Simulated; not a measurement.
# C₂H₅NSi: single points with varied inputs

Aim: run C₂H₅NSi under a spread of inputs, and see what each costs and gives.

Program: an electronic-structure code, Gaussian basis. Level of theory: the settings change from run to run. These are calculated values, not measurements.

## (1) The geometry

The structure was relaxed beforehand with PBE0-D4 in a triple-zeta def2 set.

SMILES `[SiH3]C1C=N1`, 9 atoms, charge 0, spin multiplicity 1.

Atoms are counted from 1 here; the program's logs count them from 0.

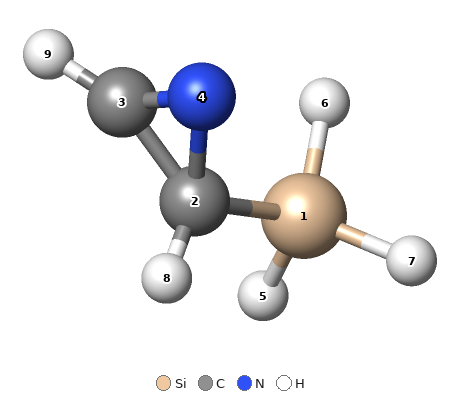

The structure; silicon light orange, carbon grey, nitrogen blue, hydrogen white; atoms are numbered from 1 in the order of the file.

## (2) wPBEh/pcseg-2

This run has multiplicity 3, finite nuclei, the search for lower states set to off.

in.yaml reads:

```yaml
crystal:
  periodic: [false, false, false]
  atoms:
    - {symbol: Si, position_ang: [-0.493321, 0.904974, -0.752896]}
    - {symbol: C, position_ang: [0.326393, -0.645048, -0.106496]}
    - {symbol: C, position_ang: [0.442887, -0.960599, 1.307319]}
    - {symbol: N, position_ang: [1.516090, -0.495381, 0.892457]}
    - {symbol: H, position_ang: [-1.833969, 0.573222, -1.308825]}
    - {symbol: H, position_ang: [-0.647884, 1.871308, 0.365692]}
    - {symbol: H, position_ang: [0.319871, 1.521054, -1.834381]}
    - {symbol: H, position_ang: [0.447261, -1.474664, -0.804340]}
    - {symbol: H, position_ang: [0.011172, -1.341167, 2.224469]}
basis:
  gaussian: {orbitals: pcseg-2, nuclear_model: gaussian}
magnetization: {spin_polarized: true, initial_magnetization: 2}
hamiltonian: {xc: {name: wPBEh}}
scf: {lower_state_search: off}
```

The run is started by

```bash
$ dft run in.yaml --threads 2 --pin off --events-out ev --progress --plain --max-ram 4352MiB
```

The program printed:

```text
Functional definition: wPBEh
  name "wPBEh"
  cite "Heyd, Scuseria & Ernzerhof, J. Chem. Phys. 118, 8207 (2003) doi:10.1063/1.1564060"
  cite "Krukau, Vydrov, Izmaylov & Scuseria, J. Chem. Phys. 125, 224106 (2006) doi:10.1063/1.2404663"
  cite "Heyd & Scuseria, J. Chem. Phys. 120, 7274 (2004) doi:10.1063/1.1668634"
  cite "Ernzerhof & Perdew, J. Chem. Phys. 109, 3313 (1998) doi:10.1063/1.476928"
  cite "Perdew, Burke & Ernzerhof, Phys. Rev. Lett. 77, 3865 (1996) doi:10.1103/PhysRevLett.77.3865"
  parent pbe
  parameter a = 0.25
  parameter omega = 0.11/bohr
  exchange = wpbe_x - a*pbe_x_sr(omega) + a*exact_x_sr(omega)
  correlation = pbe_c
these checks for a lower state are left out or cut short: stability, starts, cluster_reference, orbital_swaps, neighbouring_geometries, increment
1027 factors; their error is unknown
82 factors; integrals over basis functions are off by at most 7.2e-7 eV
mean field evaluation 1: about -11499.4974 eV, gradient 4.4e1 eV
mean field evaluation 2: about -11374.8781 eV, gradient 1.4e2 eV
mean field evaluation 4: about -11508.1516 eV, gradient 2.4e1 eV
mean field evaluation 8: about -11510.6901 eV, gradient 1.9e-1 eV
mean field evaluation 16: about -11510.7114 eV, gradient 7.9e-2 eV
mean field -11510.97191971 eV, -423.0204156322 hartree, gradient 1.8e-6 eV, S^2 2.009449; 0 other end points of the search recorded, 0 dependent functions left out
reference -11510.97197590 eV, -423.0204176971 hartree; 20, 18 occupied and 174, 176 virtual orbitals, 1027 factors
Total energy: -11510.97197590 eV, -423.0204176971 hartree
Checks for a lower state left out: stability, starts, cluster_reference, orbital_swaps, neighbouring_geometries, increment
```

It took 6.5 s on 2 threads of Arm Neoverse V2, shared host; peak memory 0.47 GiB.

⟨S²⟩ 2.009.

## (3) rPW86-PBE/def2-mTZVPP

Options: multiplicity 3, D3(BJ) dispersion, the search for lower states set to off.

Edit in.yaml of step 2 so:

```diff
@@ -13,5 +13,5 @@
 basis:
-  gaussian: {orbitals: pcseg-2, nuclear_model: gaussian}
+  gaussian: {orbitals: def2-mTZVPP}
 magnetization: {spin_polarized: true, initial_magnetization: 2}
-hamiltonian: {xc: {name: wPBEh}}
+hamiltonian: {xc: {name: rPW86-PBE}, dispersion: d3bj}
 scf: {lower_state_search: off}
```

The command is unchanged.

The program printed, shortened:

```text
Functional definition: rPW86-PBE
  name "rPW86-PBE"
  cite "Murray, Lee & Langreth, J. Chem. Theory Comput. 5, 2754 (2009) doi:10.1021/ct900365q"
  cite "Perdew, Burke & Ernzerhof, Phys. Rev. Lett. 77, 3865 (1996) doi:10.1103/PhysRevLett.77.3865"
  parent pbe
[...]
1056 factors; their error is unknown
[...]
mean field -11533.72859779 eV, -423.8567081268 hartree, gradient 7.2e-6 eV, S^2 2.005464; 0 other end points of the search recorded, 0 dependent functions left out
reference -11533.72870738 eV, -423.8567121540 hartree; 20, 18 occupied and 94, 96 virtual orbitals, 1056 factors
Total energy: -11533.90437812 eV, -423.8631679348 hartree
Checks for a lower state left out: stability, starts, cluster_reference, orbital_swaps, neighbouring_geometries, increment
```

It took 4.4 s on 2 threads of Arm Neoverse V2, shared host.

⟨S²⟩ 2.005.

## (4) rPW86-PBE/x2c-TZVPPall

Set apart from the defaults: D4 dispersion.

Edit in.yaml of step 3 so:

```diff
@@ -13,5 +13,3 @@
 basis:
-  gaussian: {orbitals: def2-mTZVPP}
-magnetization: {spin_polarized: true, initial_magnetization: 2}
-hamiltonian: {xc: {name: rPW86-PBE}, dispersion: d3bj}
-scf: {lower_state_search: off}
+  gaussian: {orbitals: x2c-TZVPPall}
+hamiltonian: {xc: {name: rPW86-PBE}, dispersion: d4}
```

Same command.

The program printed:

```text
Functional definition: rPW86-PBE
  name "rPW86-PBE"
  cite "Murray, Lee & Langreth, J. Chem. Theory Comput. 5, 2754 (2009) doi:10.1021/ct900365q"
  cite "Perdew, Burke & Ernzerhof, Phys. Rev. Lett. 77, 3865 (1996) doi:10.1103/PhysRevLett.77.3865"
  parent pbe
  exchange = rpw86_x
  correlation = pbe_c
1112 factors; their error is unknown
mean field evaluation 1: about -11548.8461 eV, gradient 5.8e1 eV
mean field evaluation 2: about -11532.7340 eV, gradient 9.8e1 eV
mean field evaluation 4: about -11556.3552 eV, gradient 1.6e1 eV
mean field evaluation 8: about -11556.8850 eV, gradient 2.4e-1 eV
mean field evaluation 16: about -11556.8561 eV, gradient 9.5e-4 eV
mean field -11556.85605719 eV, -424.7066265835 hartree, gradient 5.9e-5 eV, S^2 0.000000; 0 other end points of the search recorded, 0 dependent functions left out
reference -11556.85616847 eV, -424.7066306727 hartree; 19, 19 occupied and 186, 186 virtual orbitals, 1112 factors
Total energy: -11557.04736341 eV, -424.7136569572 hartree
Relativity: scalar
```

It took 4.5 s on 2 threads of Arm Neoverse V2, shared host.

## (5) PBE-QIDH/cc-pVTZ-DK

This run has high accuracy.

Edit in.yaml of step 4 so:

```diff
@@ -13,3 +13,4 @@
 basis:
-  gaussian: {orbitals: x2c-TZVPPall}
-hamiltonian: {xc: {name: rPW86-PBE}, dispersion: d4}
+  gaussian: {orbitals: cc-pVTZ-DK}
+hamiltonian: {xc: {name: PBE-QIDH}}
+accuracy: high
```

Launched as before.

The program printed, shortened:

```text
Functional definition: PBE-QIDH
  name "PBE-QIDH"
  cite "Brémond, Sancho-García, Pérez-Jiménez & Adamo, J. Chem. Phys. 141, 031101 (2014) doi:10.1063/1.4890314"
  cite "Perdew, Burke & Ernzerhof, Phys. Rev. Lett. 77, 3865 (1996) doi:10.1103/PhysRevLett.77.3865"
[...]
3442 factors; integrals over basis functions are off by at most 3.7e-9 eV
[...]
mean field -11522.75156862 eV, -423.4533097451 hartree, gradient 4.4e-8 eV, S^2 0.000000; 0 other end points of the search recorded, 0 dependent functions left out
8 core orbitals not correlated: weight in the atoms' cores, before any rotation towards them, 1.000 or more for the frozen orbitals, at most 0.000 for the correlated occupied ones
reference -11522.75156982 eV, -423.4533097893 hartree; 11, 11 occupied and 175, 175 virtual orbitals, 3442 factors
second order -19.96233392 eV of doubles, -0.00000000 eV of singles
Total energy: -11529.40568112 eV, -423.6978438695 hartree
Relativity: scalar
```

Run time: 16 s. Hardware: 2 threads of Arm Neoverse V2, shared host; peak memory 1 GiB.

## (6) r2SCAN/6-31G*

Set apart from the defaults: charge -1, multiplicity 2, density fitting with def2-universal-jkfit, D3(BJ) dispersion.

Edit in.yaml of step 5 so:

```diff
@@ -13,4 +13,6 @@
 basis:
-  gaussian: {orbitals: cc-pVTZ-DK}
-hamiltonian: {xc: {name: PBE-QIDH}}
-accuracy: high
+  gaussian: {orbitals: "6-31G*", fitting: {mean_field: def2-universal-jkfit}}
+total_charge: -1
+magnetization: {spin_polarized: true, initial_magnetization: 1}
+hamiltonian: {xc: {name: r2SCAN}, dispersion: d3bj}
+output: {forces: true}
```

Launched as before.

The program printed, shortened:

```text
Warning: the engine holds no damping parameters fitted to this dispersion correction and functional, so the run takes those fitted to r2scan beside the three-body term, which d3bj leaves out (hamiltonian.dispersion, under Limitations)
Functional definition: r2SCAN
  name "r2SCAN"
  cite "Furness, Kaplan, Ning, Perdew & Sun, J. Phys. Chem. Lett. 11, 8208 (2020) doi:10.1021/acs.jpclett.0c02405"
  cite "Furness, Kaplan, Ning, Perdew & Sun, J. Phys. Chem. Lett. 11, 9248 (2020) doi:10.1021/acs.jpclett.0c03077"
  parent r2scan
[...]
445 factors; integrals over basis functions are off by at most 7.8e-2 eV
[...]
mean field -11515.20032774 eV, -423.1758067613 hartree, gradient 7.3e-6 eV, S^2 0.754088; 5 other end points of the search recorded, 0 dependent functions left out
[...]
reference -11515.20033959 eV, -423.1758071968 hartree; 20, 19 occupied and 54, 55 virtual orbitals, 445 factors
Total energy: -11515.24803907 eV, -423.1775601202 hartree
Atom 0 at    -0.493321     0.904974    -0.752896 Å, force     1.090043    -0.963192     1.505894 eV/Å
Atom 1 at     0.326393    -0.645048    -0.106496 Å, force    -0.138197     0.009877     0.306791 eV/Å
Atom 2 at     0.442887    -0.960599     1.307319 Å, force    -5.536511    -3.082428     2.240644 eV/Å
Atom 3 at     1.516090    -0.495381     0.892457 Å, force     5.637746     3.075434    -2.462540 eV/Å
Atom 4 at    -1.833969     0.573222    -1.308825 Å, force    -0.429961     0.180566    -0.462398 eV/Å
Atom 5 at    -0.647884     1.871308     0.365692 Å, force    -0.152919     0.275361     0.010794 eV/Å
Atom 6 at     0.319871     1.521054    -1.834381 Å, force    -0.138882     0.454769    -0.777662 eV/Å
Atom 7 at     0.447261    -1.474664    -0.804340 Å, force     0.000443    -0.253977    -0.444130 eV/Å
Atom 8 at     0.011172    -1.341167     2.224469 Å, force    -0.331761     0.303589     0.082607 eV/Å
Dipole moment:    -0.484015     0.025793    -0.280037 e Å
```

It took 5 s on 2 threads of Arm Neoverse V2, shared host.

Largest force 6.878 eV/Å, ⟨S²⟩ 0.754.

## (7) BHLYP/cc-pVDZ

Set apart from the defaults: unrestricted orbitals, D3(BJ) dispersion.

Edit in.yaml of step 6 so:

```diff
@@ -13,6 +13,5 @@
 basis:
-  gaussian: {orbitals: "6-31G*", fitting: {mean_field: def2-universal-jkfit}}
-total_charge: -1
-magnetization: {spin_polarized: true, initial_magnetization: 1}
-hamiltonian: {xc: {name: r2SCAN}, dispersion: d3bj}
+  gaussian: {orbitals: cc-pVDZ}
+magnetization: {spin_polarized: true, initial_magnetization: 0}
+hamiltonian: {xc: {name: BHLYP}, dispersion: d3bj}
 output: {forces: true}
```

The command is unchanged.

The program printed, shortened:

```text
Functional definition: BHLYP
  name "BHLYP"
  cite "Becke, J. Chem. Phys. 98, 1372 (1993) doi:10.1063/1.464304"
  cite "Becke, Phys. Rev. A 38, 3098 (1988) doi:10.1103/PhysRevA.38.3098"
  cite "Lee, Yang & Parr, Phys. Rev. B 37, 785 (1988) doi:10.1103/PhysRevB.37.785"
[...]
797 factors; integrals over basis functions are off by at most 9.6e-4 eV
[...]
mean field -11518.16321550 eV, -423.2846908782 hartree, gradient 2.4e-5 eV, S^2 0.000000; 0 other end points of the search recorded, 0 dependent functions left out
[...]
reference -11518.16338645 eV, -423.2846971604 hartree; 19, 19 occupied and 66, 66 virtual orbitals, 797 factors
Total energy: -11518.40979892 eV, -423.2937526519 hartree
Atom 0 at    -0.493321     0.904974    -0.752896 Å, force    -0.074874     0.176103    -0.075887 eV/Å
Atom 1 at     0.326393    -0.645048    -0.106496 Å, force     0.122955    -0.120842     0.035293 eV/Å
Atom 2 at     0.442887    -0.960599     1.307319 Å, force     0.281011     0.088820     0.007705 eV/Å
Atom 3 at     1.516090    -0.495381     0.892457 Å, force    -0.312085    -0.090485     0.045546 eV/Å
Atom 4 at    -1.833969     0.573222    -1.308825 Å, force    -0.001705     0.002827     0.002004 eV/Å
Atom 5 at    -0.647884     1.871308     0.365692 Å, force     0.002167    -0.011474    -0.004147 eV/Å
Atom 6 at     0.319871     1.521054    -1.834381 Å, force    -0.000199    -0.003056     0.006099 eV/Å
Atom 7 at     0.447261    -1.474664    -0.804340 Å, force    -0.002177    -0.029398    -0.042427 eV/Å
Atom 8 at     0.011172    -1.341167     2.224469 Å, force    -0.015093    -0.012496     0.025814 eV/Å
Dipole moment:    -0.342878    -0.247218     0.138298 e Å
```

It took 2.2 s on 2 threads of Arm Neoverse V2, shared host.

Largest force 0.328 eV/Å, dipole 2.14 D, ⟨S²⟩ 0.000.

## (8) SVWN5/cc-pVTZ

Options: atoms shaken by 0.03 Å.

in.yaml reads:

```yaml
crystal:
  periodic: [false, false, false]
  atoms:
    - {symbol: Si, position_ang: [-0.503028, 0.911230, -0.759068]}
    - {symbol: C, position_ang: [0.293547, -0.655772, -0.079441]}
    - {symbol: C, position_ang: [0.472201, -0.987190, 1.317769]}
    - {symbol: N, position_ang: [1.508018, -0.511768, 0.847113]}
    - {symbol: H, position_ang: [-1.796116, 0.585853, -1.298278]}
    - {symbol: H, position_ang: [-0.643905, 1.905852, 0.358742]}
    - {symbol: H, position_ang: [0.338332, 1.490612, -1.902895]}
    - {symbol: H, position_ang: [0.486132, -1.392285, -0.840034]}
    - {symbol: H, position_ang: [0.004229, -1.346402, 2.221998]}
basis:
  gaussian: {orbitals: cc-pVTZ}
hamiltonian: {xc: {name: SVWN5}}
```

Same command.

The program printed:

```text
Functional definition: SVWN5
  name "SVWN5"
  cite "Dirac, Proc. Camb. Phil. Soc. 26, 376 (1930) doi:10.1017/S0305004100016108"
  cite "Slater, Phys. Rev. 81, 385 (1951) doi:10.1103/PhysRev.81.385"
  cite "Vosko, Wilk & Nusair, Can. J. Phys. 58, 1200 (1980) doi:10.1139/p80-159"
  exchange = slater_x
  correlation = vwn5_c
1078 factors; their error is unknown
mean field evaluation 1: about -11450.8287 eV, gradient 5.6e1 eV
mean field evaluation 2: about -11437.0965 eV, gradient 9.2e1 eV
mean field evaluation 4: about -11457.7831 eV, gradient 1.5e1 eV
mean field evaluation 8: about -11458.2626 eV, gradient 2.5e-1 eV
mean field evaluation 16: about -11458.2264 eV, gradient 6.5e-5 eV
mean field -11458.22640967 eV, -421.0820538906 hartree, gradient 6.5e-5 eV, S^2 0.000000; 0 other end points of the search recorded, 0 dependent functions left out
reference -11458.22644528 eV, -421.0820551992 hartree; 19, 19 occupied and 175, 175 virtual orbitals, 1078 factors
Total energy: -11458.22644528 eV, -421.0820551992 hartree
```

Run time: 1.1 s. Hardware: 2 threads of Arm Neoverse V2, shared host.

## (9) r2SCAN50/aug-pcseg-2

This run has atoms shaken by 0.08 Å, finite nuclei, a point charge of 0.50 e beside it, D3(BJ) dispersion.

in.yaml reads:

```yaml
crystal:
  periodic: [false, false, false]
  atoms:
    - {symbol: Si, position_ang: [-0.561145, 1.015805, -0.874997]}
    - {symbol: C, position_ang: [0.311267, -0.608927, -0.022678]}
    - {symbol: C, position_ang: [0.474631, -0.849153, 1.268564]}
    - {symbol: N, position_ang: [1.489772, -0.457864, 0.799976]}
    - {symbol: H, position_ang: [-1.793352, 0.547682, -1.416627]}
    - {symbol: H, position_ang: [-0.573163, 1.797853, 0.362665]}
    - {symbol: H, position_ang: [0.403114, 1.523980, -1.936062]}
    - {symbol: H, position_ang: [0.388708, -1.454377, -0.722481]}
    - {symbol: H, position_ang: [0.009102, -1.303554, 2.252236]}
basis:
  gaussian: {orbitals: aug-pcseg-2, nuclear_model: gaussian, point_charges: [{charge: 0.50, position_ang: [4.201, -0.719, 0.020]}]}
hamiltonian: {xc: {name: r2SCAN50}, dispersion: d3bj}
output: {forces: true}
```

Same command.

The program printed, shortened:

```text
Warning: the engine holds no damping parameters fitted to this dispersion correction and functional, so the run takes those fitted to r2scan50 beside the three-body term, which d3bj leaves out (hamiltonian.dispersion, under Limitations)
Functional definition: r2SCAN50
  name "r2SCAN50"
  cite "Bursch, Neugebauer, Ehlert & Grimme, J. Chem. Phys. 156, 134105 (2022) doi:10.1063/5.0086040"
  cite "Furness, Kaplan, Ning, Perdew & Sun, J. Phys. Chem. Lett. 11, 8208 (2020) doi:10.1021/acs.jpclett.0c02405"
  cite "Furness, Kaplan, Ning, Perdew & Sun, J. Phys. Chem. Lett. 11, 9248 (2020) doi:10.1021/acs.jpclett.0c03077"
  parent r2scan
[...]
1352 factors; their error is unknown
[...]
mean field -11517.37493289 eV, -423.2557220265 hartree, gradient 8.5e-5 eV, S^2 0.000000; 0 other end points of the search recorded, 0 dependent functions left out
[...]
reference -11517.37494466 eV, -423.2557224592 hartree; 19, 19 occupied and 284, 284 virtual orbitals, 1352 factors
Total energy: -11517.43645038 eV, -423.2579827525 hartree
Atom 0 at    -0.561145     1.015805    -0.874997 Å, force     2.690000    -1.847400     1.246393 eV/Å
Atom 1 at     0.311267    -0.608927    -0.022678 Å, force    -2.377295     1.572635    -8.005073 eV/Å
Atom 2 at     0.474631    -0.849153     1.268564 Å, force    -4.340181    -3.657221     8.864290 eV/Å
Atom 3 at     1.489772    -0.457864     0.799976 Å, force     5.274443     1.633303    -0.306546 eV/Å
Atom 4 at    -1.793352     0.547682    -1.416627 Å, force    -0.915314     0.064710    -0.349843 eV/Å
Atom 5 at    -0.573163     1.797853     0.362665 Å, force    -0.396934     0.666968    -0.222132 eV/Å
Atom 6 at     0.403114     1.523980    -1.936062 Å, force    -0.683578    -0.128022     0.598552 eV/Å
Atom 7 at     0.388708    -1.454377    -0.722481 Å, force    -0.301012     0.278719     0.296080 eV/Å
Atom 8 at     0.009102    -1.303554     2.252236 Å, force     1.370790     1.349353    -2.249853 eV/Å
Dipole moment:    -0.712705    -0.069113     0.035617 e Å
```

It took 13 s on 2 threads of Arm Neoverse V2, shared host; peak memory 0.97 GiB.

Largest force 10.526 eV/Å, dipole 3.44 D.

## (10) SVWN5/def2-TZVPP

in.yaml reads:

```yaml
crystal:
  periodic: [false, false, false]
  atoms:
    - {symbol: Si, position_ang: [-0.493321, 0.904974, -0.752896]}
    - {symbol: C, position_ang: [0.326393, -0.645048, -0.106496]}
    - {symbol: C, position_ang: [0.442887, -0.960599, 1.307319]}
    - {symbol: N, position_ang: [1.516090, -0.495381, 0.892457]}
    - {symbol: H, position_ang: [-1.833969, 0.573222, -1.308825]}
    - {symbol: H, position_ang: [-0.647884, 1.871308, 0.365692]}
    - {symbol: H, position_ang: [0.319871, 1.521054, -1.834381]}
    - {symbol: H, position_ang: [0.447261, -1.474664, -0.804340]}
    - {symbol: H, position_ang: [0.011172, -1.341167, 2.224469]}
basis:
  gaussian: {orbitals: def2-TZVPP}
hamiltonian: {xc: {name: SVWN5}}
```

Same command.

The program printed:

```text
Functional definition: SVWN5
  name "SVWN5"
  cite "Dirac, Proc. Camb. Phil. Soc. 26, 376 (1930) doi:10.1017/S0305004100016108"
  cite "Slater, Phys. Rev. 81, 385 (1951) doi:10.1103/PhysRev.81.385"
  cite "Vosko, Wilk & Nusair, Can. J. Phys. 58, 1200 (1980) doi:10.1139/p80-159"
  exchange = slater_x
  correlation = vwn5_c
1098 factors; their error is unknown
mean field evaluation 1: about -11450.4789 eV, gradient 5.7e1 eV
mean field evaluation 2: about -11434.8632 eV, gradient 9.7e1 eV
mean field evaluation 4: about -11457.8667 eV, gradient 1.7e1 eV
mean field evaluation 8: about -11458.4467 eV, gradient 2.9e-1 eV
mean field evaluation 16: about -11458.4147 eV, gradient 7.1e-4 eV
mean field -11458.41465485 eV, -421.0889717732 hartree, gradient 4.3e-5 eV, S^2 0.000000; 0 other end points of the search recorded, 0 dependent functions left out
reference -11458.41469247 eV, -421.0889731558 hartree; 19, 19 occupied and 186, 186 virtual orbitals, 1098 factors
Total energy: -11458.41469247 eV, -421.0889731558 hartree
```

It took 1.2 s on 2 threads of Arm Neoverse V2, shared host.

## (11) The runs in one table

| level | charge | multiplicity | geometry | functions | energy (eV) | time |
| --- | --- | --- | --- | --- | --- | --- |
| wPBEh/pcseg-2 | 0 | 3 | relaxed | 194 | -11510.972 | 6.5 s |
| rPW86-PBE/def2-mTZVPP | 0 | 3 | relaxed | 114 | -11533.904 | 4.4 s |
| rPW86-PBE/x2c-TZVPPall | 0 | 1 | relaxed | 205 | -11557.047 | 4.5 s |
| PBE-QIDH/cc-pVTZ-DK | 0 | 1 | relaxed | 194 | -11529.406 | 16 s |
| r2SCAN/6-31G* | -1 | 2 | relaxed | 74 | -11515.248 | 5 s |
| BHLYP/cc-pVDZ | 0 | 1 | relaxed | 85 | -11518.410 | 2.2 s |
| SVWN5/cc-pVTZ | 0 | 1 | shaken | 194 | -11458.226 | 1.1 s |
| r2SCAN50/aug-pcseg-2 | 0 | 1 | shaken, point charge | 303 | -11517.436 | 13 s |
| SVWN5/def2-TZVPP | 0 | 1 | relaxed | 205 | -11458.415 | 1.2 s |

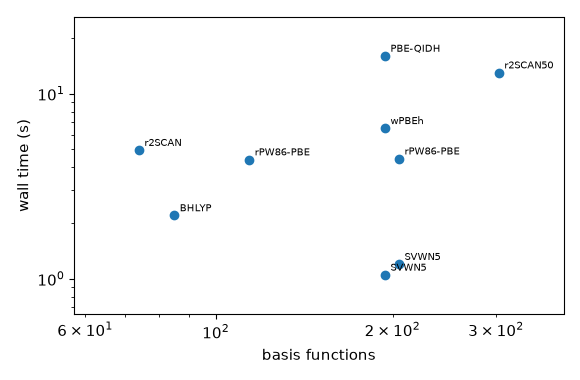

Wall time against the number of basis functions (shared host).

## (12) Summary of results

```
                                         quantity                      value
                                             runs                          9
                                         quickest       SVWN5/cc-pVTZ, 1.1 s
                                          slowest  PBE-QIDH/cc-pVTZ-DK, 16 s
spread of total energies, same state and geometry                    98.6 eV
```

**Reading.** Run time spans a factor of 15, from SVWN5/cc-pVTZ to PBE-QIDH/cc-pVTZ-DK. The jobs differ in tasks and options as well as level. Total energies at one charge and spin differ by 99 eV between levels, so only differences within one level mean anything. Some of these runs are scalar-relativistic and others not, which shifts the totals of all-electron atoms past neon by eV; core potentials, where a basis has them, take the core out of the total altogether. At the PBE0-D4/def2-TZVP geometry and in the same state, runs without warnings or point charges leave forces up to 0.33 eV/Å (BHLYP/cc-pVDZ).
